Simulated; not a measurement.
**Run report: SiO2, single-point calculation**

System: SiO2 (P3₁21, 9 atoms in the cell).
Method: DFT LDA, scalar-relativistic, plane waves, PAW, PAW set soft_1, no spin polarisation.

The structure derives from an entry of the Crystallography Open Database. Figures and captions count atoms from 1; the log counts them from 0 in places.

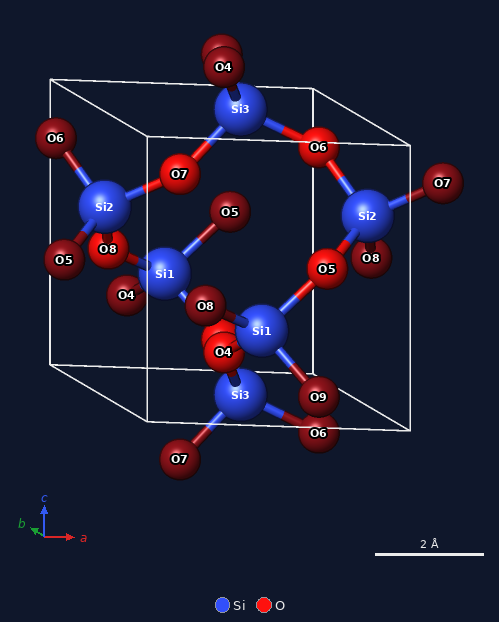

*The structure (ball-and-stick view of the cell of the calculation, seen slightly off an axis; neighbours outside the cell are drawn fainter; atoms are numbered from 1 in the order of the input).*

Near neighbours in the crystal (not all of them lie inside the picture): Si has 4 O at 1.62 to 1.67 Å; O has 2 Si at 1.62 to 1.67 Å.

**Summary**

- outcome: converged
- space group (tolerance 0.01 Å): P3₁21 (152)
- electrons treated: 48
- free energy: −5167.2534 eV
- Fermi energy: 4.631 eV
- gap on the k-point mesh: 4.99 eV
- pressure: −11.19 GPa
- largest force (length of the vector): 1.742 eV/Å
- hardware: 2 threads of Arm Neoverse N1, 98 GiB of memory available, shared host
- wall time: 13 s (CPU time 25 s)
- peak memory: 0.38 GiB

Warnings of the run: the PAW datasets were made with another functional. The cell is under a tension of 11.2 GPa at this level, so it is not at its equilibrium volume.

**The input**
```yaml
crystal:
  lattice:
    - [4.9461689249, 0.0, 0.0]
    - [-2.4730844625, 4.2835079404, 0.0]
    - [0.0, 0.0, 5.4534294028]
  atoms:
    - { symbol: Si, position: [0.4367414797, 0.0, 0.3333333333] }
    - { symbol: Si, position: [0.0, 0.4367414797, 0.6666666667] }
    - { symbol: Si, position: [0.5632585203, 0.5632585203, 0.0] }
    - { symbol: O, position: [0.3921804312, 0.2698683824, 0.2018021055] }
    - { symbol: O, position: [0.7301316176, 0.1223120488, 0.5351354388] }
    - { symbol: O, position: [0.8776879512, 0.6078195688, 0.8684687722] }
    - { symbol: O, position: [0.2698683824, 0.3921804312, 0.7981978945] }
    - { symbol: O, position: [0.1223120488, 0.7301316176, 0.4648645612] }
    - { symbol: O, position: [0.6078195688, 0.8776879512, 0.1315312278] }
basis:
  ecutwfc: 520.0
kpoints:
  mp_grid: { grid: [6, 6, 4] }
hamiltonian:
  xc: lda
  pseudopotentials: { kind: paw, paw: { folder: soft_1 } }
scf:
  occupations: { method: gaussian, width: 0.05 }
output:
  forces: true
  stress: true
  eigenvalues: true
  write_density: true
  write_potential: true
  elf: true
  volumetric_format: npy
```

Launch command:
```bash
dft run input.yaml --threads 2 --pin off --max-ram 4096MiB --backend cpu --events-out ev --progress --plain --runs-dir out
```

**Output**
```
Warning: [file] the record states the generating functional pbe (its physics header spells it `PBE`), which answers neither for hamiltonian.xc's functional nor for the lda family's — results may be inconsistent (PPs are generated against a specific XC)
Warning: [file] the record states the generating functional pbe (its physics header spells it `PBE`), which answers neither for hamiltonian.xc's functional nor for the lda family's — results may be inconsistent (PPs are generated against a specific XC)
Engine: dft, aarch64-unknown-linux-gnu
Pseudopotentials: kind: paw
Pseudopotential: Si, paw, valence charge 4, recommended cutoff 420 eV (normal), [file]
Pseudopotential: O, paw, valence charge 6, recommended cutoff 420 eV (normal), [file]
Functional definition: SPW92
  exchange = slater_x
  correlation = pw_c
Crystal: 9 atoms, lattice volume = 115.542 Å³
Basis set: ecut = 520 eV, 3099 PW (Γ)
Bands: 33, of which v1, the nominal top of the filled ones, is band 24 counted from 1 (23 counted from 0)
Symmetry: 6 space group operations
Space group: P3121 (ITA 152), of the structure as read, at distance tolerance 4.9e-5 Å
k-points: 24 of 144 (time reversal used)
Non-local potential: Si, projectors of the file, l = 0: 2, l = 1: 2, l = 2: 1
Non-local potential: O, projectors of the file, l = 0: 2, l = 1: 2, l = 2: 1
PAW form: soft (Blöchl's): semilocal exchange-correlation on the pseudo side does not see the compensation charge
PAW frozen core: Si, regenerated for the run's functional, and the local potential with it (the file was generated under x = pbe(κ = 0.804, μ = 0.2195149727645171), c = pbe(β = 0.06672455060314922))
PAW frozen core: O, regenerated for the run's functional, and the local potential with it (the file was generated under x = pbe(κ = 0.804, μ = 0.2195149727645171), c = pbe(β = 0.06672455060314922))
PAW one-centre angular grid: Si, 110 points (default); XC on 64 Gauss nodes
PAW one-centre angular grid: O, 110 points (default); XC on 64 Gauss nodes
Initial density: superposition of atomic densities (chi_scale 0.1, normalization cell, long waves kept (reshape's long-wave potential 0.02 eV rms))
Initial wavefunctions: pseudopotential atomic-orbital guess
Functional: x = slater, c = lda
SCF iter   1: F=—  HF=-5171.492216 eV  |F-HF|=—  |Δ(HF+E_count)|=         —  Δρ=1.18e-1  dr2=1.48e1  ethr=3.10e-3  ⟨swp⟩=6.7  Hψ=4043  notcnv=0  defer=10
preconditioner: auto → Resta (q_TF=auto, 2.357 Å⁻¹)  ε∞=3.0  [insulator: Δε(μ)=6.356 eV  Ē_g=17.080 eV  σ=0.050 eV  W_gap=1.00  n_scr=22 (ndim 8)  ℏωp=23.9 eV  f_vac=0.007  D(μ)=0.00/eV (n_scr^D=0)  ε∞_Penn≈3.0]
SCF iter   2: F=—  HF=-5167.475819 eV  |F-HF|=—  |Δ(HF+E_count)|=    4.02e0  Δρ=4.31e-2  dr2=8.36e-1  ethr=3.10e-3  ⟨swp⟩=3.2  Hψ=1875  notcnv=0  defer=62
SCF iter   3: F=—  HF=-5167.306393 eV  |F-HF|=—  |Δ(HF+E_count)|=   1.69e-1  Δρ=2.01e-2  dr2=2.62e-1  ethr=1.74e-3  ⟨swp⟩=2.0  Hψ=884  notcnv=0  defer=62
SCF iter   4: F=—  HF=-5167.252246 eV  |F-HF|=—  |Δ(HF+E_count)|=   5.41e-2  Δρ=1.36e-3  dr2=1.48e-3  ethr=5.45e-4  ⟨swp⟩=3.0  Hψ=1340  notcnv=0  defer=62
SCF iter   5: F=—  HF=-5167.253255 eV  |F-HF|=—  |Δ(HF+E_count)|=   1.01e-3  Δρ=2.21e-4  dr2=8.62e-5  ethr=3.09e-6  ⟨swp⟩=2.3  Hψ=1265  notcnv=0  defer=62
SCF iter   6: F=—  HF=-5167.253352 eV  |F-HF|=—  |Δ(HF+E_count)|=   9.76e-5  Δρ=5.63e-5  dr2=4.71e-6  ethr=1.80e-7  ⟨swp⟩=2.4  Hψ=1191  notcnv=0  defer=62
SCF iter   7: F=—  HF=-5167.253353 eV  |F-HF|=—  |Δ(HF+E_count)|=   1.06e-6  Δρ=9.16e-6  dr2=1.29e-7  ethr=9.81e-9  ⟨swp⟩=2.6  Hψ=1351  notcnv=0  defer=62
SCF iter   8: F=-5167.253354 eV  HF=-5167.253354 eV  |F-HF|=1.41e-9  |Δ(HF+E_count)|=   5.42e-8  Δρ=1.48e-6  dr2=2.77e-9  ethr=2.08e-10  ⟨swp⟩=19.0  Hψ=6768  notcnv=0
SCF 1 converged in 8 iterations: F = -5167.253354 eV  dr2 = 2.77e-9
  greatest PAW one-centre occupation: 0.854 electrons in one spin orbital (limit 2), on the O atom at site 7 (counted from 0), in its partial waves of l = 0
```

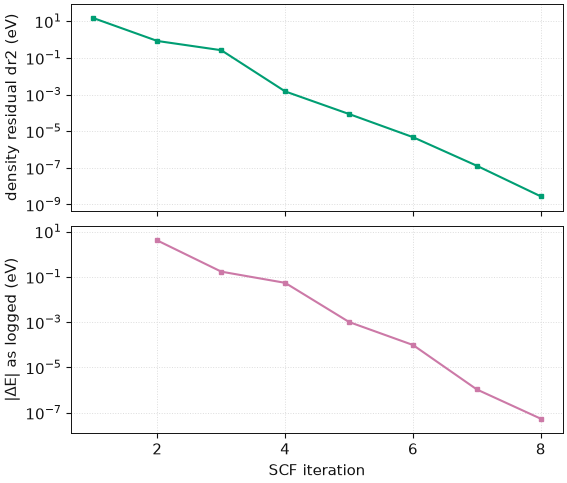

*Convergence of the self-consistent field: density residual dr2 and size of the energy change against the SCF iteration.*

The residual falls at every step.

```
SCF converged after 8 iterations
Free energy (F): -5167.253354 eV
Harris-Foulkes:  -5167.253354 eV  (|F-HF|=1.41e-9)
Internal energy: -5167.253354 eV  (E = F + TS)
E sigma→0 (E₀):  -5167.253354 eV
Fermi energy:    4.630939 eV
--- Per-component energies (eV) ---
  E_band       = -217.157485
  E_kinetic    = 1147.867991
  E_local      = -2858.078954  (includes V_loc(G=0)·N_el)
  E_nonlocal   = 393.585241
  E_hartree    = 1032.886474
  E_xc         = -589.569740
  E_vxc        = -686.659595  (∫ρ·V_xc dr)
  E_paw        = -2370.974051  (= ΣΔE_a)
  E_vpaw       = -279.646913  (= ΣTr[D̂ρ^β])
  E_aug_tail   = 0.001358  (compensation charges beyond the density's cutoff)
  E_ewald      = -1923.806194
  E_core_change = 0.834521  (= ΣΔE_core)
  E_smearing   = -0.000000  (= −TS)
  E_closure    = -0.000000  (closes the sum)
  Σ components = -5167.253354   (vs F -5167.253354, Δ=0.00e0)
--- Forces (eV/Å), atoms counted from 1 ---
  atom   1  Si     1.74229644     0.00000000     0.00000000
  atom   2  Si    -0.87114822     1.50887298    -0.00000000
  atom   3  Si    -0.87114822    -1.50887298    -0.00000000
  atom   4  O      1.09384428     0.12186748     0.60610845
  atom   5  O     -0.65246247     0.88636319     0.60610845
  atom   6  O     -0.44138181    -1.00823067     0.60610845
  atom   7  O     -0.44138181     1.00823067    -0.60610845
  atom   8  O      1.09384428    -0.12186748    -0.60610845
  atom   9  O     -0.65246247    -0.88636319    -0.60610845
  max |Σ_I F_I| component: 3.33e-16 eV/Å
--- Stress (GPa, compression-positive) ---
      -12.901301      -0.000000      -0.000000
       -0.000000     -12.901301      -0.000000
       -0.000000      -0.000000      -7.767371
  P = ⅓ Tr σ = -11.1900 GPa (-111.900 kbar)
--- Band table (eV; the first three rows and the last of 24) ---
  k-point 0: bands = ["-16.8129", "-15.3099", "-15.3099", "-14.7308", "-14.7308", "-14.4795", "-5.9781", "-5.9781", "-3.6067", "-3.0389", "-2.7424", "-2.7424", "-0.7161", "-0.5700", "-0.5700", "-0.5082", "0.5903", "0.5903", "0.9304", "0.9304", "1.0445", "1.5610", "1.8915", "1.8915", "7.1271", "10.2497", "10.2497", "11.7536", "11.7536", "12.2211", "12.2589", "12.9847", "12.9847"]
  k-point 1: bands = ["-16.6925", "-15.8547", "-14.8852", "-14.7509", "-14.6636", "-14.5074", "-6.7691", "-4.9321", "-3.6193", "-3.2322", "-3.1841", "-2.2320", "-0.7003", "-0.6857", "-0.3766", "-0.2784", "0.2119", "0.6939", "0.7115", "0.7365", "0.8904", "1.6858", "1.8424", "2.0826", "7.7191", "9.7358", "10.7490", "11.4719", "11.7766", "11.8910", "12.4521", "12.6094", "13.0695"]
  k-point 2: bands = ["-16.3520", "-16.3520", "-14.8091", "-14.6640", "-14.5788", "-14.5788", "-7.0657", "-3.9589", "-3.9589", "-3.4454", "-3.4454", "-1.9504", "-0.5764", "-0.5764", "-0.3717", "-0.1262", "-0.1262", "0.4632", "0.4632", "0.7686", "0.7913", "1.9288", "1.9558", "1.9558", "8.9126", "8.9126", "10.8414", "11.4310", "11.4310", "11.9662", "12.4850", "12.4850", "12.8120"]
  k-point 23: bands = ["-16.2482", "-15.5865", "-15.5865", "-14.7883", "-14.7883", "-14.6093", "-5.4221", "-5.4221", "-4.5719", "-2.7858", "-2.7858", "-2.6803", "-0.9519", "-0.7304", "-0.7304", "0.2046", "0.3007", "0.3007", "1.1878", "1.1878", "1.2073", "1.3207", "1.6934", "1.6934", "9.7892", "10.5237", "10.5237", "11.2288", "11.6236", "11.6236", "12.2515", "12.2515", "13.1947"]
```

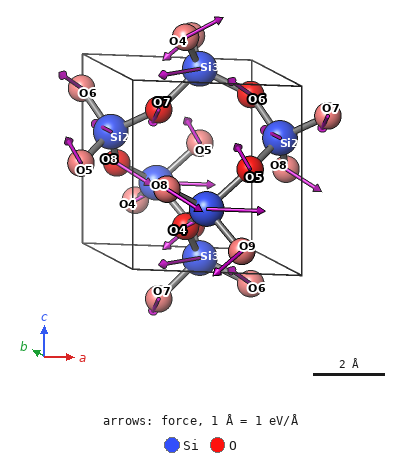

*Forces on the atoms as pink arrows (ball-and-stick view of the cell of the calculation, seen slightly off an axis; neighbours outside the cell are drawn fainter; atoms are numbered from 1 in the order of the input).*

The largest act on all 3 Si atoms (1.74 eV/Å); all 6 O atoms (1.26 eV/Å). The geometry is not a stationary point of this energy.

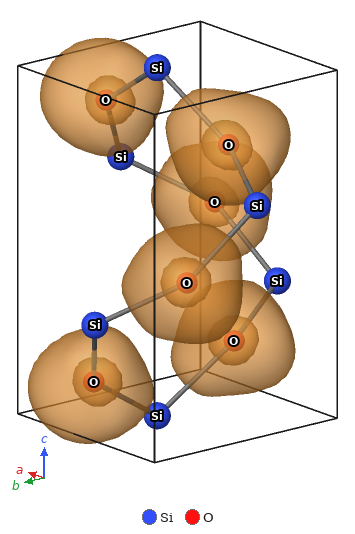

*Isosurface of the electron localisation function at 0.7 (orange), seen at an oblique angle. Only the valence region is drawn (cores and ρ < 0.01 e/Å³ removed). Sticks mark near contacts. The outline is the cell set on symmetry axes.*

Along the contacts the grid gives the following. The fields are those of the smooth PAW valence density.

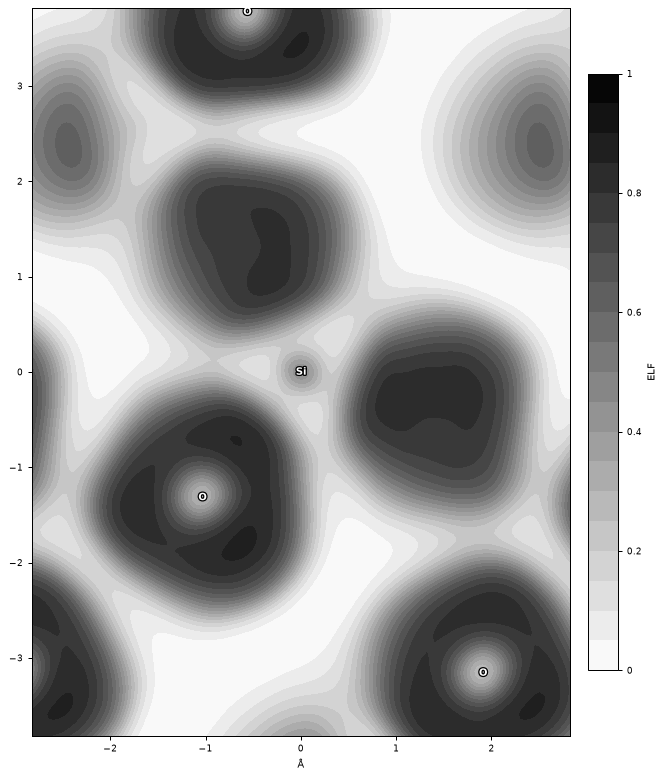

*ELF on the (011̄) plane of the conventional cell.*

The section cuts through Si and O sites. Si–O (1.67 Å): the ELF peaks at about 0.85 between the atoms (a polar covalent bond).
